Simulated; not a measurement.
# LaCoO3 (Pm-3m): following an unstable mode, part 2 of 3

Wanted: the energy along a soft mode of LaCoO3 (Pm-3m) and the structure at the end.

DFT PBEsol, scalar-relativistic, plane waves, PAW; PAW set soft_1.

So far, highest frequency (cm⁻¹): step 2 (response at finite wavevector) 710. Also lowest frequency on the path (cm⁻¹): step 2 -223.

### Step 5. Energy along the mode, all amplitudes (two of the runs are shown above)

An imaginary frequency means negative curvature, so the energy should fall and then rise again as anharmonic terms take over.

Numbers from this step:

- depth at the lowest point sampled: 24.61 meV/atom
- largest atomic shift at that point: 0.32 Å

The energy from the parent by largest atomic shift:

```csv
largest atomic shift (Å),energy from the parent (meV/atom)
0.000,0
0.040,-0.958
0.080,-3.67
0.140,-10.0
0.220,-19.3
0.320,-24.6
0.450,-3.51
0.600,92.3
```

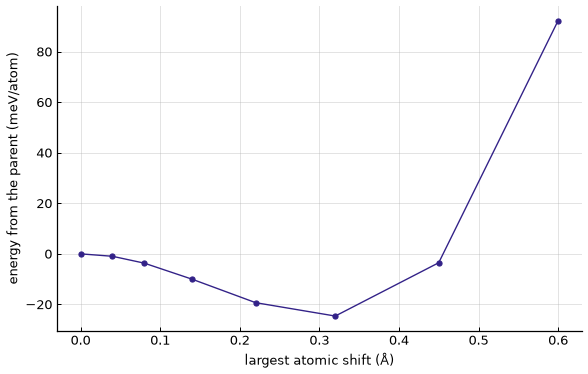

Energy from the parent, plotted against largest atomic shift.

Displacement at unit largest shift by atom:

```csv
atom,x (Å),y (Å),z (Å),size
La1,0.00,0.00,0.00,0.00
La2,0.00,0.00,0.00,0.00
Co3,0.00,0.00,0.00,0.00
Co4,0.00,0.00,0.00,0.00
O5,1.00,0.00,0.00,1.00
O6,-1.00,0.00,0.00,1.00
O7,0.00,0.00,1.00,1.00
O8,0.00,0.00,-1.00,1.00
O9,0.00,0.00,0.00,0.00
O10,0.00,0.00,0.00,0.00
```

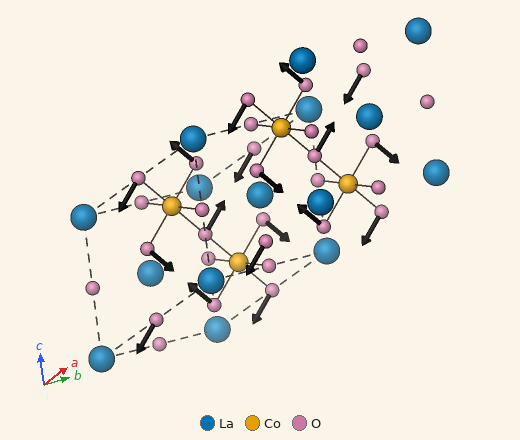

Displacement at unit largest shift as arrows, the longest 1 Å. 2×1×1 cells are drawn. Some periodic images of atoms are drawn too.

The lowest of the steps tried is at 0.32 Å, 24.6 meV/atom below the parent; the bottom of the well need not coincide with a step.

### Step 6. Relaxing from the distorted cell

Starting from the lowest point found, all atoms and the cell are let go, so that strain and other modes of the same symmetry can join in.

The input, input.yaml:

```yaml
crystal:
  lattice:
    - [3.7631097361, 3.7631097361, 0.0]
    - [3.7631097361, 0.0, 3.7631097361]
    - [3.7631097361, 0.0, -3.7631097361]
  atoms:
    - { symbol: La, position: [0.0, 0.5, 0.5] }
    - { symbol: La, position: [0.0, 0.0, 0.0] }
    - { symbol: Co, position: [0.5, 0.25, 0.75] }
    - { symbol: Co, position: [0.5, 0.75, 0.25] }
    - { symbol: O, position: [0.5, 0.5425180266, 0.5425180266] }
    - { symbol: O, position: [0.5, -0.0425180266, -0.0425180266] }
    - { symbol: O, position: [0.5, 0.0425180266, 0.4574819734] }
    - { symbol: O, position: [0.5, 0.4574819734, 0.0425180266] }
    - { symbol: O, position: [0.0, 0.0, 0.5] }
    - { symbol: O, position: [0.0, 0.5, 0.0] }
kpoints:
  mp_grid: { grid: [10, 10, 10] }
hamiltonian:
  xc: pbesol
  pseudopotentials: { kind: paw, paw: { folder: soft_1 }, xc_functional: pbe }
scf:
  occupations: { method: methfessel_paxton, width: 0.2 }
output:
  forces: true
  stress: true
  eigenvalues: true
relax:
  adjacent_minimum: "off"
  f_tol: 0.002
  max_steps: 120
  cell: { stress_tol: 0.03 }
```

Started as:

```sh
$ dft run input.yaml --threads 4 --pin off --max-ram 10240MiB --backend cpu --events-out ev --progress --plain --runs-dir out
```

Numbers of over 12 decimals in the logs are rounded to 6 here.

The program printed:

```text
[...]
Crystal: 10 atoms, lattice volume = 106.579 Å³
Basis set: ecut = 420 eV, 2085 PW (Γ), exchange–correlation on 72×72×72 points (8 copies of the dense FFT grid, shifted against one another)
Bands: 56, of which v1, the nominal top of the filled ones, is band 46 counted from 1 (45 counted from 0)
Symmetry: 16 space group operations
[...]
k-points: 102 of 1000
[...]
SCF iter   1: F=—  HF=-25884.850117 eV  |F-HF|=—  |Δ(HF+E_count)|=         —  Δρ=1.90e-1  dr2=2.83e1  ethr=3.10e-3  ⟨swp⟩=4.2  Hψ=18853  notcnv=0
[...]
SCF iter  10: F=-25881.689503 eV  HF=-25881.689504 eV  |F-HF|=7.17e-8  |Δ(HF+E_count)|=   1.22e-7  S|Δr|=    0.00e0  Δρ=1.10e-5  dr2=9.96e-8  ethr=1.09e-10  ⟨swp⟩=12.7  Hψ=32682  notcnv=0
SCF 1 converged in 10 iterations: F = -25881.689503 eV  dr2 = 9.96e-8
[...]
relax step   1: F+E_penalty+E_count = -25881.68950343 eV  Δ(F+E_penalty+E_count) = +0.000e0 eV  max|allowed force component| = 3.489e-2 eV/Å  Δτ_max = 0.0000 Å  P = +2.231 GPa  Ω = 106.579 Å³  (10 SCF iters, dr2 threshold 1.00e-7 eV, accepted)
Crystal: 10 atoms, lattice volume = 107.348 Å³
Basis set: ecut = 420 eV, 2093 PW (Γ), exchange–correlation on 72×72×72 points (8 copies of the dense FFT grid, shifted against one another)
[...]
SCF iter   6: F=-25881.721135 eV  HF=-25881.721135 eV  |F-HF|=3.11e-8  |Δ(HF+E_count)|=   1.94e-7  S|Δr|=    0.00e0  Δρ=9.76e-6  dr2=1.14e-7  ethr=1.09e-9  ⟨swp⟩=8.0  Hψ=26539  notcnv=0
SCF 2 converged in 6 iterations: F = -25881.721135 eV  dr2 = 1.14e-7
[...]
relax step   2: F+E_penalty+E_count = -25881.72113453 eV  Δ(F+E_penalty+E_count) = -3.163e-2 eV  max|allowed force component| = 2.289e-2 eV/Å  Δτ_max = 0.0019 Å  P = +0.388 GPa  Ω = 107.348 Å³  energy of the carried Pulay correction = -2.344e-3 eV  (6 SCF iters, dr2 threshold 1.00e-6 eV, accepted)
Crystal: 10 atoms, lattice volume = 107.372 Å³
Basis set: ecut = 420 eV, 2109 PW (Γ), exchange–correlation on 72×72×72 points (8 copies of the dense FFT grid, shifted against one another)
[...]
SCF iter   6: F=-25881.745790 eV  HF=-25881.745790 eV  |F-HF|=8.73e-8  |Δ(HF+E_count)|=   9.02e-7  S|Δr|=    0.00e0  Δρ=1.62e-5  dr2=3.27e-7  ethr=1.09e-9  ⟨swp⟩=9.4  Hψ=28251  notcnv=0
SCF 3 converged in 6 iterations: F = -25881.745790 eV  dr2 = 3.27e-7
relax step   3: F+E_penalty+E_count = -25881.74579040 eV  Δ(F+E_penalty+E_count) = -2.466e-2 eV  max|allowed force component| = 5.942e-2 eV/Å  Δτ_max = 0.0147 Å  P = +0.231 GPa  Ω = 107.372 Å³  energy of the carried Pulay correction = -2.417e-3 eV  (6 SCF iters, dr2 threshold 1.00e-6 eV, accepted)
[...]
relax step   4: F+E_penalty+E_count = -25881.74682576 eV  Δ(F+E_penalty+E_count) = -1.035e-3 eV  max|allowed force component| = 3.088e-2 eV/Å  Δτ_max = 0.0088 Å  P = -0.057 GPa  Ω = 107.553 Å³  energy of the carried Pulay correction = -2.968e-3 eV  (6 SCF iters, dr2 threshold 2.21e-7 eV, accepted)
[...]
relax step   5: F+E_penalty+E_count = -25881.74718553 eV  Δ(F+E_penalty+E_count) = -3.598e-4 eV  max|allowed force component| = 1.391e-3 eV/Å  Δτ_max = 0.0067 Å  P = -0.018 GPa  Ω = 107.570 Å³  energy of the carried Pulay correction = -3.018e-3 eV  (6 SCF iters, dr2 threshold 7.96e-8 eV, accepted)
[...]
relax step   6: F+E_penalty+E_count = -25881.75223735 eV  Δ(F+E_penalty+E_count) = -5.052e-3 eV  max|allowed force component| = 1.201e-3 eV/Å  Δτ_max = 0.0000 Å  P = +0.062 GPa  Ω = 107.570 Å³  stress off target by 2.37e-1 GPa  SCF on the basis re-selected at this cell (its energy is not comparable with the rows above)  (7 SCF iters)
[...]
relax step   7: F+E_penalty+E_count = -25881.75222459 eV  Δ(F+E_penalty+E_count) = +1.276e-5 eV  max|allowed force component| = 3.006e-4 eV/Å  Δτ_max = 0.0016 Å  P = +0.006 GPa  Ω = 107.603 Å³  energy of the carried Pulay correction = -9.637e-5 eV  (5 SCF iters, dr2 threshold 1.40e-7 eV, accepted)
[...]
SCF iter   5: F=-25881.752316 eV  HF=-25881.752316 eV  |F-HF|=1.46e-11  |Δ(HF+E_count)|=  5.46e-11  S|Δr|=    0.00e0  Δρ=1.64e-7  dr2=1.93e-11  ethr=1.00e-12  ⟨swp⟩=7.1  Hψ=29498  notcnv=0
SCF 8 converged in 5 iterations: F = -25881.752316 eV  dr2 = 1.93e-11
relax step   8: F+E_penalty+E_count = -25881.75231572 eV  Δ(F+E_penalty+E_count) = -9.113e-5 eV  max|allowed force component| = 2.961e-4 eV/Å  Δτ_max = 0.0000 Å  P = +0.007 GPa  Ω = 107.603 Å³  stress off target by 9.30e-3 GPa  SCF on the basis re-selected at this cell (its energy is not comparable with the rows above)  (5 SCF iters)
[...]
SCF converged after 5 iterations
[...]
Free energy (F): -25881.752316 eV
[...]
Internal energy: -25881.761268 eV  (E = F + TS)
E sigma→0 (E₀):  -25881.754554 eV
Entropy (-TS):   0.008953 eV (0.895 meV/atom)
Fermi energy:    14.217405 eV
[...]
--- Forces (eV/Å), atoms counted from 1 ---
  atom   1  La     0.00000000     0.00000000     0.00000000
  atom   2  La    -0.00000000    -0.00000000     0.00000000
  atom   3  Co    -0.00000000     0.00000000     0.00000000
  atom   4  Co    -0.00000000     0.00000000    -0.00000000
  atom   5  O      0.00029605     0.00000000     0.00000000
  atom   6  O     -0.00029605    -0.00000000     0.00000000
  atom   7  O      0.00000000    -0.00000000     0.00029605
  atom   8  O     -0.00000000     0.00000000    -0.00029605
  atom   9  O      0.00000000    -0.00000000    -0.00000000
  atom  10  O     -0.00000000     0.00000000     0.00000000
  max |Σ_I F_I| component: 6.94e-18 eV/Å
--- Stress (GPa, compression-positive) ---
        0.009299      -0.000000      -0.000000
       -0.000000       0.001258       0.000000
       -0.000000       0.000000       0.009299
  P = ⅓ Tr σ = 0.0066 GPa (0.066 kbar)
--- Band table (eV; the first three rows and the last of 102) ---
  k-point 0: bands = [... 42 lower, 12.7651, 13.4348, 13.7765, 14.4246, 14.4246, 14.5118, 16.3857, 17.3549, ... 6 higher]
  k-point 1: bands = [... 42 lower, 12.8880, 13.5955, 13.9243, 14.3848, 14.3915, 14.5033, 16.5120, 17.2571, ... 6 higher]
  k-point 2: bands = [... 42 lower, 13.0144, 13.8864, 14.2682, 14.2735, 14.2983, 14.5252, 16.8386, 16.9886, ... 6 higher]
  k-point 101: bands = [... 42 lower, 13.8016, 13.8016, 14.1179, 14.1179, 14.2233, 14.3559, 15.8272, 17.2882, ... 6 higher]
--- Relaxed structure (6 steps of the walk, 6 accepted, 2 SCFs on fresh bases) ---
  F+E_penalty+E_count = -25881.75231572 eV   max|allowed force component| = 2.961e-4 eV/Å   (the final SCF, on the basis selected at the relaxed cell)
  cell:  # Å, volume = 107.6033 Å³
    - [3.732304, 3.862262, 0]
    - [3.732304, 0, 3.732304]
    - [3.732304, 0, -3.732304]
  atoms:
    - { symbol: La, position: [0, 0.5, 0.5] }
    - { symbol: La, position: [0, 0, 0] }
    - { symbol: Co, position: [0.500000, 0.25, 0.750000] }
    - { symbol: Co, position: [0.500000, 0.750000, 0.25] }
    - { symbol: O, position: [0.500000, 0.547006, 0.547006] }
    - { symbol: O, position: [0.500000, -0.047006, -0.047006] }
    - { symbol: O, position: [0.500000, 0.047006, 0.452994] }
    - { symbol: O, position: [0.500000, 0.452994, 0.047006] }
    - { symbol: O, position: [0, 0.0, 0.5] }
    - { symbol: O, position: [0, 0.5, 0.0] }
```

The job ended after 2.6 min (4 threads of Intel Xeon Platinum 8259CL at 2.50GHz (Skylake/Cascade Lake), shared host; peak memory 0.91 GiB).

The steps of the relaxation:

```csv
step,energy less that of the first step (eV),largest force component (eV/Å),pressure (GPa),volume (Å³)
1,0.0000,0.0349,2.23,106.58
2,-0.0316,0.0229,0.39,107.35
3,-0.0563,0.0594,0.23,107.37
4,-0.0573,0.0309,-0.06,107.55
5,-0.0577,0.0014,-0.02,107.57
6*,-0.0627,0.0012,0.06,107.57
7,-0.0627,0.0003,0.01,107.60
8*,-0.0628,0.0003,0.01,107.60
```

Relaxation steps marked * repeat the geometry before them on a plane-wave basis chosen anew for their cell, so energy and pressure can jump there.

The run keeps the 16 symmetry operations that it works with, so distortions that break them were not tested.

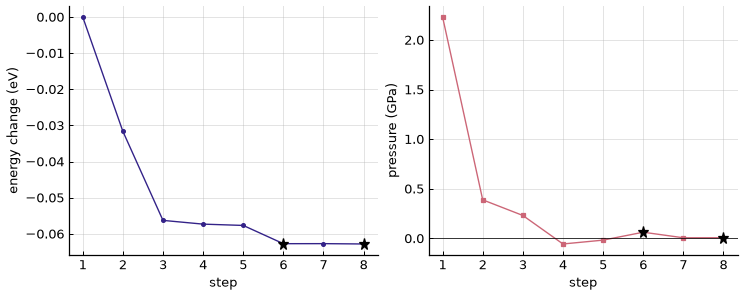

Energy and pressure along the relaxation. Stars mark steps on a basis chosen anew.

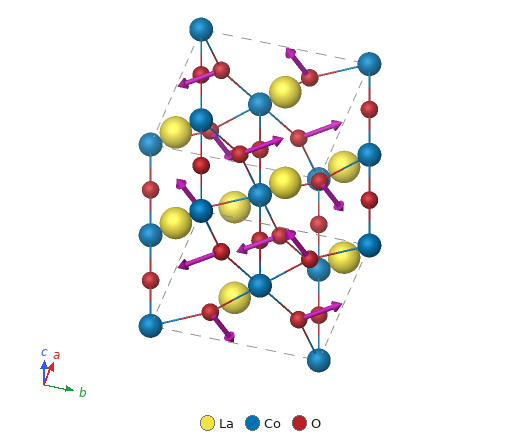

Displacements in the relaxation, exaggerated, measured against the changing cell; the longest in the cell stands for 0.03 Å. Some periodic images of atoms are drawn too.

```csv
"conventional cell, symmetrised",before,after,change
a (Å),5.322,5.278,-0.8 %
b (Å),5.322,5.278,-0.8 %
c (Å),7.526,7.725,+2.6 %
volume (Å³/atom),10.66,10.76,+1.0 %
```

The atoms that moved most (Å, as changes of fractional coordinates times the final cell):

```csv
atom,dx,dy,dz,length
O5,0.034,0.000,0.000,0.034
O8,0.000,0.000,-0.034,0.034
O7,0.000,0.000,0.034,0.034
O6,-0.034,0.000,0.000,0.034
```

Numbers from this step:

* pressure: 0.006618 GPa
* volume per atom: 10.76 Å³

The distorted start has space group I4/mcm; the relaxation ends in I4/mcm.

### Step 7. The new phase in its own primitive cell

The relaxed structure is symmetrised, reduced to its primitive cell and relaxed tightly, as its phonons need.

input.yaml, the sections that differ from step 6:

```yaml
crystal:
  lattice:
    - [-2.6391371541, 2.6391371541, 3.8622620731]
    - [2.6391371541, -2.6391371541, 3.8622620731]
    - [2.6391371541, 2.6391371541, -3.8622620731]
  atoms:
    - { symbol: La, position: [0.25, 0.75, 0.5] }
    - { symbol: La, position: [0.75, 0.25, 0.5] }
    - { symbol: Co, position: [0.0, 0.0, 0.0] }
    - { symbol: Co, position: [0.5, 0.5, 0.0] }
    - { symbol: O, position: [0.2029938245, 0.7029938245, 0.905987649] }
    - { symbol: O, position: [0.7970061755, 0.2970061755, 0.094012351] }
    - { symbol: O, position: [0.2970061755, 0.2029938245, 0.5] }
    - { symbol: O, position: [0.7029938245, 0.7970061755, 0.5] }
    - { symbol: O, position: [0.25, 0.25, 0.0] }
    - { symbol: O, position: [0.75, 0.75, 0.0] }
relax:
  adjacent_minimum: "off"
  f_tol: 0.001
  max_steps: 60
  cell: { stress_tol: 0.01 }
# kpoints, hamiltonian, scf, output: as in step 6
```

The program printed:

```text
[...]
Crystal: 10 atoms, lattice volume = 107.603 Å³
Basis set: ecut = 420 eV, 2109 PW (Γ), exchange–correlation on 72×72×72 points (8 copies of the dense FFT grid, shifted against one another)
Bands: 56, of which v1, the nominal top of the filled ones, is band 46 counted from 1 (45 counted from 0)
Symmetry: 16 space group operations
[...]
k-points: 102 of 1000
[...]
- { symbol: Co, position: [0.0, 0.0, 0.0] }
    - { symbol: Co, position: [0.500000, 0.500000, 0.0] }
    - { symbol: O, position: [0.202994, 0.702994, 0.905988] }
    - { symbol: O, position: [0.797006, 0.297006, 0.094012] }
    - { symbol: O, position: [0.297006, 0.202994, 0.5] }
    - { symbol: O, position: [0.7029938245, 0.7970061755, 0.5] }
    - { symbol: O, position: [0.250000, 0.250000, 0.0] }
    - { symbol: O, position: [0.750000, 0.750000, 0.0] }
[key lines of the parts left out:]
SCF converged after 6 iterations
Free energy (F): -25881.752316 eV
Fermi energy:    14.217403 eV
P = ⅓ Tr σ = 0.0066 GPa (0.066 kbar)
```

The job ended after 42 s (4 threads; peak memory 0.89 GiB; 2.7 min of CPU time).

Little changed from the start: no atom moved by 0.005 Å and no cell edge by 0.1 %.

Numbers from this step:

| Item | Value |
| --- | --- |
| pressure | 0.006621 GPa |

The largest force component left is 0.21 meV/Å and the pressure is 0.007 GPa, within the tolerances set. The cell now holds 10.76 Å³/atom.

(Part 2 of 3 ends here.)

[Logs are printed without paths, hosts, clocks, repeated set-up lines and the standing remarks that a program may print on its own settings, such as how far it seeks lower states.]

[Hosts, paths, dates, database ids (printed as entryN), source tags and the programs' standing remarks are cut or masked in the printed files.]
